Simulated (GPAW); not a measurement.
# Cu K ELNES/XANES of Cu2S (C2/c) from DFT, part 2 of 3

How do site, polarisation and core hole shape the Cu K edge of Cu2S (C2/c)?

GPAW 26.7.0; X-ray absorption from dipole matrix elements to empty bands, plane-wave PAW LDA.

So far. Step 2 (The field without a hole): The mesh shows a gap of only 0.10 eV, so the system is treated as a metal and the core electron is put at the Fermi level (neutral cell). Step 3 (Spectrum without a core hole, Cu atom 1): Main maxima below 30 eV (height): 9.2 eV (1.30), 12.8 eV (1.31), 20.8 eV (1.30) and 27.8 eV (1.38). A K edge sees empty p states on the absorber.

### Step 5. Spectrum with XCH, Cu atom 1

The holes are 6.8 Å apart. In GPAW the data set carries the hole's charge, so charge=0 means a charged cell and charge=-1 a neutral one. The excited electron is kept in the cell, where it fills the lowest empty states and screens the hole. After the field has converged, empty bands are computed with the density fixed and the dipole matrix elements are summed.

xas.py

```python
import numpy as np
from ase import Atoms
from ase.parallel import parprint, paropen
from gpaw import GPAW, PW, FermiDirac, Mixer, MixerDif, setup_paths
from gpaw.test import gen
setup_paths.insert(0, '.')
gen('Cu', name='fch1s', xcname='LDA', corehole=(1, 0, 1), write_xml=True)
from gpaw.mpi import world
world.barrier()

atoms = Atoms('Cu12S6',
    cell=[[0, 6.77262378, 0],
     [-6.00251006, -3.38631189, 0],
     [1.71862279, -3.38631189, 7.16821458]],
    scaled_positions=[[0.48230577, 0.75, 0.25],
     [0.14897244, 0.08333333, 0.25],
     [0.8156391, 0.41666667, 0.25],
     [0.85102756, 0.91666667, 0.75],
     [0.51769423, 0.25, 0.75],
     [0.1843609, 0.58333333, 0.75],
     [0.16666667, 0.83333333, 0],
     [0.83333333, 0.16666667, 0],
     [0.5, 0.5, 0],
     [0, 0, 0.5],
     [0.66666667, 0.33333333, 0.5],
     [0.33333333, 0.66666667, 0.5],
     [0.13329575, 0.75, 0.25],
     [0.79996242, 0.08333333, 0.25],
     [0.46662908, 0.41666667, 0.25],
     [0.20003758, 0.91666667, 0.75],
     [0.86670425, 0.25, 0.75],
     [0.53337092, 0.58333333, 0.75]],
    pbc=True)
atoms.calc = calc = GPAW(legacy_gpaw=True, mode=PW(430, force_complex_dtype=True), xc='LDA', setups={0: 'fch1s'},
    kpts={'size': (3, 3, 3), 'gamma': True}, occupations=FermiDirac(0.1),
    charge=-1, mixer=Mixer(0.1, 5, 50), maxiter=150,
    convergence={'density': 0.0001, 'eigenstates': 1e-6}, txt='scf.txt')
energy = atoms.get_potential_energy() + calc.get_reference_energy()
ef = calc.get_fermi_level()
out = dict(energy=energy, fermi=ef, forces=atoms.get_forces().tolist())
parprint(f'all-electron energy {energy:.4f} eV, Fermi level {ef:.4f} eV')
ev = np.array([[calc.get_eigenvalues(k, s) for k in range(len(calc.get_ibz_k_points()))] for s in range(calc.get_number_of_spins())])
out['homo'], out['lumo'], out['counts'] = ev[ev < ef].max(), ev[ev > ef].min(), sorted(set((ev < ef).sum((0, 2)).tolist()))
out['filled'] = (ev[:, 0] < ef).sum(1).tolist()

from ase.units import Ha
from gpaw.xas import dipole_matrix_elements
nb = int(calc.get_number_of_electrons() / 2) + 176
top, nb = nb, nb + 8 + nb // 12
nscf = calc.fixed_density(kpts={'size': (3, 3, 3), 'gamma': True}, nbands=nb,
    convergence={'bands': top, 'eigenstates': 5e-3}, maxiter=60, txt='nscf.txt')
cell = atoms.cell.array
ops = [cell.T @ U.T @ np.linalg.inv(cell.T) for U in nscf.wfs.kd.symmetry.op_scc]
E = np.arange(-6, 34, 0.1)
fwhm = np.interp(E, [4, 25], [1.55, 3.5])
Y, X, zero, highest = 0, 0, 1e9, 1e9
for spin in range(nscf.get_number_of_spins()):
    wfs = nscf.wfs
    mine = wfs.bd.get_slice()  # this rank's bands
    A = dipole_matrix_elements(wfs.setups[0])
    eps = np.zeros((wfs.kd.nibzkpts, nb))
    d = np.zeros((3, A.shape[1], wfs.kd.nibzkpts, nb), complex)
    for kpt in wfs.kpt_u:
        if kpt.s == spin and 0 in kpt.P_ani:
            eps[kpt.k, mine] = kpt.eps_n * Ha
            d[:, :, kpt.k, mine] = (kpt.weight * wfs.nspins / 2) ** 0.5 * np.inner(A, kpt.P_ani[0])
    world.sum(eps)
    world.sum(d)
    T = np.einsum('amkn,bmkn->abkn', d, d.conj()).real
    T = sum(np.einsum('ai,ijkn,bj->abkn', R, T, R) for R in ops) / len(ops)
    empty = eps > ef
    zero, highest = min(zero, eps[empty].min()), min(highest, eps[:, top - 1].min())
    lines = [(eps, T, empty)] if spin == 0 else lines + [(eps, T, empty)]
for eps, T, empty in lines:
    f = np.einsum('aakn->akn', T).reshape(3, -1)
    x = eps.ravel() - zero
    w = np.interp(x, E, fwhm) / 2.35482
    g = np.exp(-0.5 * ((E[:, None] - x) / w) ** 2) / (w * (2 * np.pi) ** 0.5)
    Y = Y + (f * empty.ravel()) @ g.T
    X = X + (f * ~empty.ravel()) @ g.T
out.update(E=E.round(2).tolist(), xas=Y.tolist(), xes=X.tolist(), zero=zero, valid=highest - zero, nk=len(eps), nb=nb)
for i in range(0, len(E), 10):
    parprint(f'{E[i]:7.2f}', *(f'{v:10.3e}' for v in Y[:, i]))
import json
with paropen('out.json', 'w') as f:
    json.dump(out, f)
```

Started as:

```bash
OMP_NUM_THREADS=1 mpirun -n 4 gpaw python xas.py
```

Numbers of over 12 decimals in the logs are rounded to 6 here.

Log:

```text
Input parameters:
  charge: -1
  convergence: {density: 0.0001,
                eigenstates: 1e-06}
  kpts: {gamma: True,
         size: (3, 3, 3)}
  maxiter: 150
  mixer: {backend: pulay,
          beta: 0.1,
          method: separate,
          nmaxold: 5,
          weight: 50}
  mode: {ecut: 430.0,
         force_complex_dtype: True,
         name: pw}
  occupations: {fixmagmom: False,
                name: fermi-dirac,
                width: 0.1}
  setups: {0: fch1s}

Initialize ...

[... PAW data sets ...]

Reference energy: -595361.771485  # eV

Spin-paired calculation

[... convergence settings ...]
Symmetries present (total): 1
  [... symmetry matrices ...]

27 k-points: 3 x 3 x 3 Monkhorst-Pack grid
14 k-points in the irreducible part of the Brillouin zone
       k-points in crystal coordinates                weights
   0:     0.00000000    0.00000000    0.00000000          1/27
   1:     0.00000000    0.00000000    0.33333333          2/27
   2:     0.00000000    0.33333333   -0.33333333          2/27
   3:     0.00000000    0.33333333    0.00000000          2/27
   4:     0.00000000    0.33333333    0.33333333          2/27
   5:     0.33333333   -0.33333333   -0.33333333          2/27
   6:     0.33333333   -0.33333333    0.00000000          2/27
   7:     0.33333333   -0.33333333    0.33333333          2/27
   8:     0.33333333    0.00000000   -0.33333333          2/27
   9:     0.33333333    0.00000000    0.00000000          2/27
          ...
  13:     0.33333333    0.33333333    0.33333333          2/27

Wave functions: Plane wave expansion
  Cutoff energy: 430.000 eV
  Number of coefficients (min, max): 5884, 5912
  Pulay-stress correction: 0.000000 eV/Ang^3 (de/decut=0.000000)
  Using FFTW library
  Wavefunction extrapolation:
    Improved wavefunction reuse through dual PAW basis

Occupation numbers: Fermi-Dirac:
  width: 0.1000  # eV

Eigensolver
   Davidson(niter=2)

Densities:
  Coarse grid: 35*35*40 grid
  Fine grid: 70*70*80 grid
  Total Charge: 0.000000

Density mixing:
  Method: separate
  Backend: pulay
  Linear mixing parameter: 0.1
  old densities: 5
  Width of damping distribution: 1.1
  Damping of long wavelength oscillations: 50

[... Hamiltonian set-up ...]
Number of atoms: 18
Number of atomic orbitals: 132
Number of bands in calculation: 106
Number of valence electrons: 169
Bands to converge: occupied

... initialized

Initializing position-dependent things.

Density initialized from atomic densities
Creating initial wave functions:
  106 bands from LCAO basis set

                       S

            Cu  S    Cu
                    Cu
         S    Cu   Cu   S
             Cu        Cu
            Cu   S    Cu

          S     Cu

         Cu

Atomic positions and initial magnetic moments

Positions:
   0 Cu    -4.072227   -0.119836    1.792054    ( 0.0000,  0.0000,  0.0000)
   1 Cu    -0.070553   -0.119836    1.792054    ( 0.0000,  0.0000,  0.0000)
   2 Cu    -2.071390    3.266475    1.792054    ( 0.0000,  0.0000,  0.0000)
   3 Cu    -4.213334    0.119836    5.376161    ( 0.0000,  0.0000,  0.0000)
   4 Cu    -0.211660    0.119836    5.376161    ( 0.0000,  0.0000,  0.0000)
   5 Cu    -2.212497   -3.266475    5.376161    ( 0.0000,  0.0000,  0.0000)
   6 Cu    -5.002092   -1.693156    0.000000    ( 0.0000,  0.0000,  0.0000)
[...]
15 S     -4.213334   -4.289074    5.376161    ( 0.0000,  0.0000,  0.0000)
  16 S     -0.211660    2.483550    5.376161    ( 0.0000,  0.0000,  0.0000)
  17 S     -2.212497   -0.902762    5.376161    ( 0.0000,  0.0000,  0.0000)

Unit cell:
           periodic     x           y           z      points  spacing
  1. axis:    yes    0.000000    6.772624    0.000000    35     0.1490
  2. axis:    yes   -6.002510   -3.386312    0.000000    35     0.1668
  3. axis:    yes    1.718623   -3.386312    7.168215    40     0.1792

  Lengths:   6.772624   6.891824   8.111971
  Angles:   88.820250 114.673464 119.429488

Effective grid spacing dv^(1/3) = 0.1812

iter:   1  -106.788582
iter:   2   -94.934282   -0.60  -1.18
iter:   3   -91.938655   -0.88  -1.44
iter:   4   -91.741057   -1.96  -1.60
iter:   5   -91.611979   -1.91  -1.68
iter:   6   -91.427184   -2.48  -2.13
iter:   7   -91.381061   -2.46  -2.22
iter:   8   -91.371528c  -3.43  -2.86
iter:   9   -91.371117c  -4.17  -2.99
iter:  10   -91.369619c  -4.60  -3.21
iter:  11   -91.369278c  -4.67  -3.51
iter:  12   -91.369270c  -5.59  -3.73
iter:  13   -91.369262c  -6.04c -3.84
iter:  14   -91.369262c  -6.34c -4.00c

Converged after 14 iterations.

Dipole moment: (-0.317686, -0.010243, -0.326820) |e|*Ang

Energy contributions relative to reference atoms: (reference = -595361.771485)

Kinetic:        -54.250582
Potential:      +30.989032
External:        +0.000000
XC:             -69.391685
Entropy (-ST):   -0.097235
Local:           +1.332591
SIC:             +0.000000
--------------------------
Free energy:    -91.417879
Extrapolated:   -91.369262

Showing only first 2 kpts
 Kpt  Band  Eigenvalues  Occupancy
  0    82      5.67061    1.99926
  0    83      5.75473    1.99830
  0    84      6.36586    1.44451
  0    85      6.66041    0.24054

  1    82      5.59955    1.99964
  1    83      5.64859    1.99941
  1    84      5.87115    1.99455
[...]
Fermi level: 6.46142

No gap
No difference between direct/indirect transitions

Forces in eV/Ang:
  0 Cu    0.00000   -0.16228    0.00000
  1 Cu    0.01409    0.00190   -0.00137
  2 Cu   -0.01409    0.00190    0.00137
  3 Cu    0.00765   -0.02060   -0.06071
  4 Cu   -0.00000   -0.00931   -0.00000
  5 Cu   -0.00765   -0.02060    0.06070
  6 Cu    0.03768   -0.11367   -0.14170
[...]
15 S     0.00576   -0.02244    0.00012
 16 S    -0.00000   -0.05451   -0.00000
 17 S    -0.00576   -0.02245   -0.00012
Scalar-relativistic atomic LDA calculation for Cu (Copper, Z=29)
Core hole in 1s state (1s occupation: 1.0)
600 radial gridpoints.
|------------------------------------------------|
|------------------------------------------------|
[... the atom generator's iteration count ...]

Energy contributions:
-------------------------
Kinetic:    +1336.692400
XC:           -57.131451
Potential:  -2600.779951
-------------------------
Total:      -1321.219003

state      eigenvalue         ekin         rmax
-----------------------------------------------
1s^1.0 :  -337.058981   426.036309        0.034
2s^2.0 :   -41.859242    83.018235        0.193
2p^6.0 :   -37.118937    82.366106        0.153
3s^2.0 :    -4.941495    18.413630        0.596
3p^6.0 :    -3.402187    16.582998        0.594
3d^10.0:    -0.747943    11.230631        0.562
4s^1.0 :    -0.517664     1.791433        2.006
4p^0.0 :    -0.294182     1.077284        2.520
-----------------------------------------------
(units: Bohr and Hartree)

Generating PAW setup
Kinetic energy of the core from tauc = 1233.538363194992
Cutoffs:
rc(s)=2.200
rc(p)=2.200
rc(d)=2.000
rc(vbar)=1.800
rc(comp)=2.000
rc(nct)=2.200

Kinetic energy of the core states: 1222.594660
Charge: 1.0
Core electrons: 17.0
Valence electrons: 11.0
Pseudo-core charge: 0.267927
Shape function alpha=2.500
Pseudo-electron charge 3.306954
state    eigenvalue         norm
--------------------------------
4s(1) :    -0.517664     1.110086
*s    :     0.482336
4p(0) :    -0.294182     1.012069
*p    :     0.705818
3d(10):    -0.747943     0.192894
*d    :     0.252057
--------------------------------

Diagonalizing with gridspacing h=0.050

state   all-electron     PAW
-------------------------------
4s:      -0.517664    -0.517809
4p:      -0.294182    -0.294289
3d:      -0.747943    -0.748405
*f:                   -0.018700
-------------------------------
all-electron energy -595453.1407 eV, Fermi level 6.4614 eV
[...]
31.00  1.793e-07  1.572e-07  1.584e-07
  32.00  1.812e-07  1.462e-07  1.614e-07
  33.00  1.794e-07  1.368e-07  1.589e-07
```

Elapsed: 2.1 min, on 4 MPI ranks of Intel Xeon 6975P-C (Granite Rapids), shared host; peak memory 0.62 GiB.

The Cu K spectrum, Cu atom 1, excited-electron core hole (neutral cell) (energy from the lowest empty level; intensity scaled to a mean of 1 over the first 20 eV; polarised curves are means over the symmetry-equivalent atoms):

```csv
E (eV),isotropic,ε ∥ x,ε ∥ y,ε ∥ z
-2.0,0.00,0.00,0.00,0.00
-0.5,0.15,0.03,0.05,0.38
1.0,0.48,0.27,0.35,0.83
2.5,0.66,0.50,0.70,0.79
4.0,0.73,0.71,0.77,0.70
5.5,1.02,1.00,0.93,1.13
7.0,1.35,1.33,1.42,1.32
8.5,1.10,1.18,1.24,0.88
10.0,1.22,1.37,1.27,1.01
11.5,1.09,1.14,1.14,0.98
13.0,1.06,1.01,1.08,1.10
14.5,1.08,0.91,0.99,1.35
16.0,1.11,0.90,1.03,1.38
17.5,1.05,1.00,1.04,1.11
19.0,1.11,1.16,1.17,1.00
20.5,1.10,1.17,1.17,0.97
22.0,1.02,1.04,1.08,0.92
23.5,0.98,1.08,1.02,0.84
25.0,1.07,1.26,1.09,0.86
26.5,1.16,1.36,1.18,0.94
28.0,1.11,1.24,1.15,0.93
29.5,0.99,1.08,1.02,0.88
31.0,0.95,1.03,0.91,0.91
```

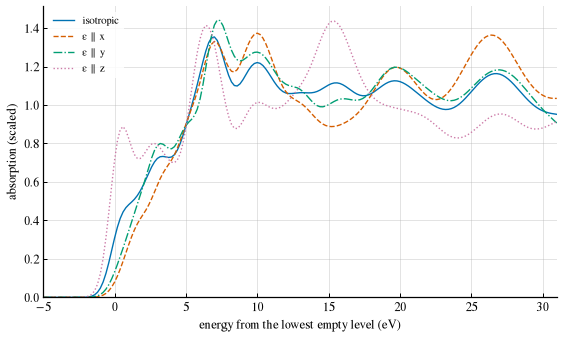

The Cu K edge, Cu atom 1, excited-electron core hole (neutral cell): main maxima at 7.0, 10.0 and 26.8 eV.

Main maxima below 30 eV (height): 7.0 eV (1.35), 10.0 eV (1.22), 15.6 eV (1.11), 19.6 eV (1.13) and 26.8 eV (1.16). 

The total-energy difference is 8991.96 eV. One term is added: -29.79 eV, since the hole is spin-paired here and a spin-polarised one costs that much less in the free atom (computed apart). The photon energy is then 8962.17 eV. The tabulated edge of the element is 8979 eV. The functional leaves an error in such absolute values: in the free atom LDA prices this hole 18.3 eV below PBE (computed apart), and PBE is itself good to a few eV.

### Step 6. Spectrum with XCH, Cu atom 3

The holes are 6.8 Å apart. The excited electron is kept in the cell, where it fills the lowest empty states and screens the hole. After the field has converged, empty bands are computed with the density fixed and the dipole matrix elements are summed.

The absorber has 2 S at 2.17 Å (linear, site symmetry -1).

Changes to xas.py since step 5:

```diff
@@ -33,3 +33,3 @@
     pbc=True)
-atoms.calc = calc = GPAW(legacy_gpaw=True, mode=PW(430, force_complex_dtype=True), xc='LDA', setups={0: 'fch1s'},
+atoms.calc = calc = GPAW(legacy_gpaw=True, mode=PW(430, force_complex_dtype=True), xc='LDA', setups={6: 'fch1s'},
     kpts={'size': (3, 3, 3), 'gamma': True}, occupations=FermiDirac(0.1),
@@ -59,3 +59,3 @@
     mine = wfs.bd.get_slice()  # this rank's bands
-    A = dipole_matrix_elements(wfs.setups[0])
+    A = dipole_matrix_elements(wfs.setups[6])
     eps = np.zeros((wfs.kd.nibzkpts, nb))
@@ -63,5 +63,5 @@
     for kpt in wfs.kpt_u:
-        if kpt.s == spin and 0 in kpt.P_ani:
+        if kpt.s == spin and 6 in kpt.P_ani:
             eps[kpt.k, mine] = kpt.eps_n * Ha
-            d[:, :, kpt.k, mine] = (kpt.weight * wfs.nspins / 2) ** 0.5 * np.inner(A, kpt.P_ani[0])
+            d[:, :, kpt.k, mine] = (kpt.weight * wfs.nspins / 2) ** 0.5 * np.inner(A, kpt.P_ani[6])
     world.sum(eps)
```

Log:

```text
Input parameters:
  charge: -1
  convergence: {density: 0.0001,
                eigenstates: 1e-06}
  kpts: {gamma: True,
         size: (3, 3, 3)}
  maxiter: 150
  mixer: {backend: pulay,
          beta: 0.1,
          method: separate,
          nmaxold: 5,
          weight: 50}
  mode: {ecut: 430.0,
         force_complex_dtype: True,
         name: pw}
  occupations: {fixmagmom: False,
[...]
*d    :     0.252057
--------------------------------

Diagonalizing with gridspacing h=0.050

state   all-electron     PAW
-------------------------------
4s:      -0.517664    -0.517809
4p:      -0.294182    -0.294289
3d:      -0.747943    -0.748405
*f:                   -0.018700
-------------------------------
all-electron energy -595452.9685 eV, Fermi level 6.4354 eV
[...]
32.00  1.691e-07  1.591e-07  1.520e-07
  33.00  1.635e-07  1.619e-07  1.490e-07
[key lines of the parts left out:]
Converged after 16 iterations.
Dipole moment: (-0.430086, -0.727112, 0.000000) |e|*Ang
Free energy:    -91.244996
Fermi level: 6.43541
```

Run time: 2.1 min. Hardware: 4 MPI ranks; peak memory 0.62 GiB.

The Cu K spectrum, Cu atom 3, excited-electron core hole (neutral cell) (energy from the lowest empty level; intensity scaled to a mean of 1 over the first 20 eV; polarised curves are means over the symmetry-equivalent atoms):

```csv
E (eV),isotropic,ε ∥ x,ε ∥ y,ε ∥ z
-2.0,0.00,0.00,0.00,0.00
-0.5,0.18,0.15,0.32,0.07
1.0,0.79,0.91,0.95,0.50
2.5,1.12,1.53,1.04,0.79
4.0,0.86,0.95,0.93,0.70
5.5,0.76,0.74,0.78,0.75
7.0,0.86,0.85,0.87,0.86
8.5,1.02,1.05,0.75,1.28
10.0,1.25,1.26,1.00,1.49
11.5,1.16,1.09,1.29,1.10
13.0,1.10,1.12,1.31,0.88
14.5,1.12,1.13,1.31,0.92
16.0,1.08,1.04,1.28,0.92
17.5,0.95,0.96,1.04,0.86
19.0,0.99,1.02,0.99,0.97
20.5,1.03,1.00,0.93,1.14
22.0,1.06,1.00,0.88,1.30
23.5,1.12,1.06,0.91,1.38
25.0,1.15,1.09,1.00,1.35
26.5,1.12,1.00,1.08,1.28
28.0,1.04,0.90,1.03,1.18
29.5,0.95,0.89,0.93,1.03
31.0,0.93,0.96,0.90,0.92
```

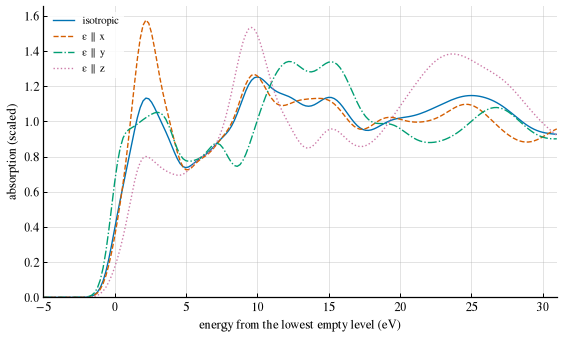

The Cu K edge, Cu atom 3, excited-electron core hole (neutral cell): main maxima at 10.0, 15.0 and 25.0 eV.

Main maxima below 30 eV (height): 2.2 eV (1.13), 10.0 eV (1.25), 15.0 eV (1.14) and 25.0 eV (1.15). 

The total-energy difference is 8992.13 eV. With the free-atom term of -29.79 eV for this edge, the photon energy is 8962.34 eV.

### Step 7. Spectrum with HCH, Cu atom 1

The holes are 6.8 Å apart. The data set carries half a charge, which charge=0 leaves uncompensated but for the background. Half a hole is Slater's transition state, a compromise that weakens the attraction. After the field has converged, empty bands are computed with the density fixed and the dipole matrix elements are summed.

Changed against the first core-hole run: core hole from full to half.

Changes to xas.py since step 6:

```diff
@@ -6,3 +6,3 @@
 setup_paths.insert(0, '.')
-gen('Cu', name='fch1s', xcname='LDA', corehole=(1, 0, 1), write_xml=True)
+gen('Cu', name='hch1s', xcname='LDA', corehole=(1, 0, 0.5), write_xml=True)
 from gpaw.mpi import world
@@ -33,5 +33,5 @@
     pbc=True)
-atoms.calc = calc = GPAW(legacy_gpaw=True, mode=PW(430, force_complex_dtype=True), xc='LDA', setups={6: 'fch1s'},
+atoms.calc = calc = GPAW(legacy_gpaw=True, mode=PW(430, force_complex_dtype=True), xc='LDA', setups={0: 'hch1s'},
     kpts={'size': (3, 3, 3), 'gamma': True}, occupations=FermiDirac(0.1),
-    charge=-1, mixer=Mixer(0.1, 5, 50), maxiter=150,
+    charge=0, mixer=Mixer(0.1, 5, 50), maxiter=150,
     convergence={'density': 0.0001, 'eigenstates': 1e-6}, txt='scf.txt')
@@ -59,3 +59,3 @@
     mine = wfs.bd.get_slice()  # this rank's bands
-    A = dipole_matrix_elements(wfs.setups[6])
+    A = dipole_matrix_elements(wfs.setups[0])
     eps = np.zeros((wfs.kd.nibzkpts, nb))
@@ -63,5 +63,5 @@
     for kpt in wfs.kpt_u:
-        if kpt.s == spin and 6 in kpt.P_ani:
+        if kpt.s == spin and 0 in kpt.P_ani:
             eps[kpt.k, mine] = kpt.eps_n * Ha
-            d[:, :, kpt.k, mine] = (kpt.weight * wfs.nspins / 2) ** 0.5 * np.inner(A, kpt.P_ani[6])
+            d[:, :, kpt.k, mine] = (kpt.weight * wfs.nspins / 2) ** 0.5 * np.inner(A, kpt.P_ani[0])
     world.sum(eps)
```

Log:

```text
Input parameters:
  convergence: {density: 0.0001,
                eigenstates: 1e-06}
  kpts: {gamma: True,
         size: (3, 3, 3)}
  maxiter: 150
  mixer: {backend: pulay,
          beta: 0.1,
          method: separate,
          nmaxold: 5,
          weight: 50}
  mode: {ecut: 430.0,
         force_complex_dtype: True,
         name: pw}
  occupations: {fixmagmom: False,
                name: fermi-dirac,
[...]
*d    :     0.553818
--------------------------------

Diagonalizing with gridspacing h=0.050

state   all-electron     PAW
-------------------------------
4s:      -0.335459    -0.335574
4p:      -0.146454    -0.146518
3d:      -0.446182    -0.446660
*f:                    0.028984
-------------------------------
all-electron energy -599993.8426 eV, Fermi level 5.8053 eV
[...]
32.00  1.938e-07  1.660e-07  1.658e-07
  33.00  1.960e-07  1.516e-07  1.644e-07
[key lines of the parts left out:]
Converged after 15 iterations.
Dipole moment: (-0.169659, -0.022073, -0.155852) |e|*Ang
Free energy:    -89.776063
Fermi level: 5.80530
```

The job ended after 2.1 min (4 MPI ranks; peak memory 0.62 GiB).

```csv
E (eV),first run,this run
-2.0,0.00,0.00
-1.0,0.05,0.03
0.0,0.31,0.25
1.0,0.48,0.43
2.0,0.58,0.48
3.0,0.72,0.60
4.0,0.73,0.67
5.0,0.89,0.72
6.0,1.17,0.97
7.0,1.35,1.25
8.0,1.15,1.27
9.0,1.13,1.11
10.0,1.22,1.20
11.0,1.14,1.26
12.0,1.06,1.18
13.0,1.06,1.12
14.0,1.07,1.12
15.0,1.10,1.16
16.0,1.11,1.20
17.0,1.06,1.16
18.0,1.06,1.12
19.0,1.11,1.16
20.0,1.12,1.21
21.0,1.08,1.20
22.0,1.02,1.14
23.0,0.98,1.08
24.0,1.00,1.06
25.0,1.07,1.09
26.0,1.14,1.18
27.0,1.16,1.25
28.0,1.11,1.25
29.0,1.02,1.18
30.0,0.97,1.11
31.0,0.95,1.07
```

The scaled spectrum changes by 10 % r.m.s. The highest intensity below 24 eV goes from 7.0 eV (1.35) to 7.6 eV (1.32).

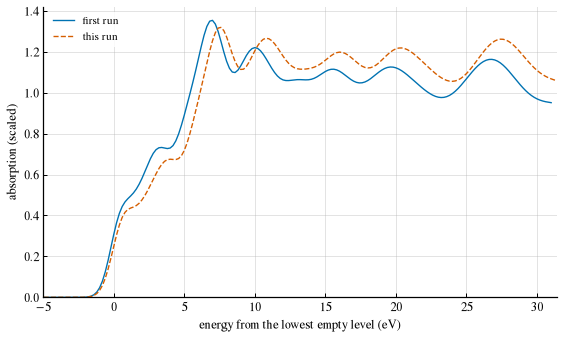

The effect of the change (core hole from full to half).

(Continued in part 3 of 3.)

[Banner, clock and machine lines of the logs are left out without a mark of their own.]

[Logs are printed without paths, hosts, clocks, repeated set-up lines and the standing remarks that a program may print on its own settings, such as how far it seeks lower states.]

[Hosts, paths, dates, database ids (printed as entryN), source tags and the programs' standing remarks are cut or masked in the printed files.]

[Lists of maxima count a maximum above −3 eV only where it reaches 4 % of the highest in the window and stands out from its surroundings by 2 % of it (1.5 % where it reaches 55 %); shoulders and weaker maxima are passed over, and of the rest the first, up to two pre-edge ones and the few strongest are named.]
